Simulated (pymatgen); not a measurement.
# Reading strain from powder lines: MnVBiO₅

MnVBiO₅ (space group P1̄, No. 2); a = 5.466 Å, b = 7.050 Å, c = 7.100 Å, α = 109.8°, β = 107.7° and γ = 96.8° (computed by DFT). Kinematic patterns for Cu Kα₁ radiation (1.5406 Å), computed for this cell and for copies with all axes scaled by −1.0 % and +1.0 %.

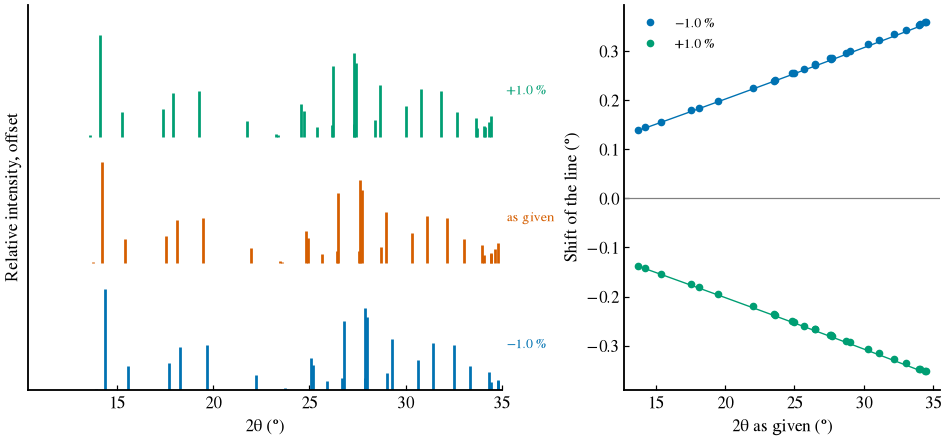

When every axis shrinks by 1.0 %, (010) at 13.76° moves by 0.14° and (111) at 34.46° by 0.36°. Differentiating Bragg's law gives Δ(2θ) = −2 tan θ · Δd/d (the curves on the right), so the same strain shifts lines at high angles most. That's why lattice constants are best taken from them. Whether MnVBiO₅ takes this structure at room conditions isn't tested here.

What the underlying runs cost (pymatgen, X-ray powder pattern, MnVBiO5): 3 runs, 1.3 to 1.4 s each, on 1 thread of Arm Neoverse V2, shared host.
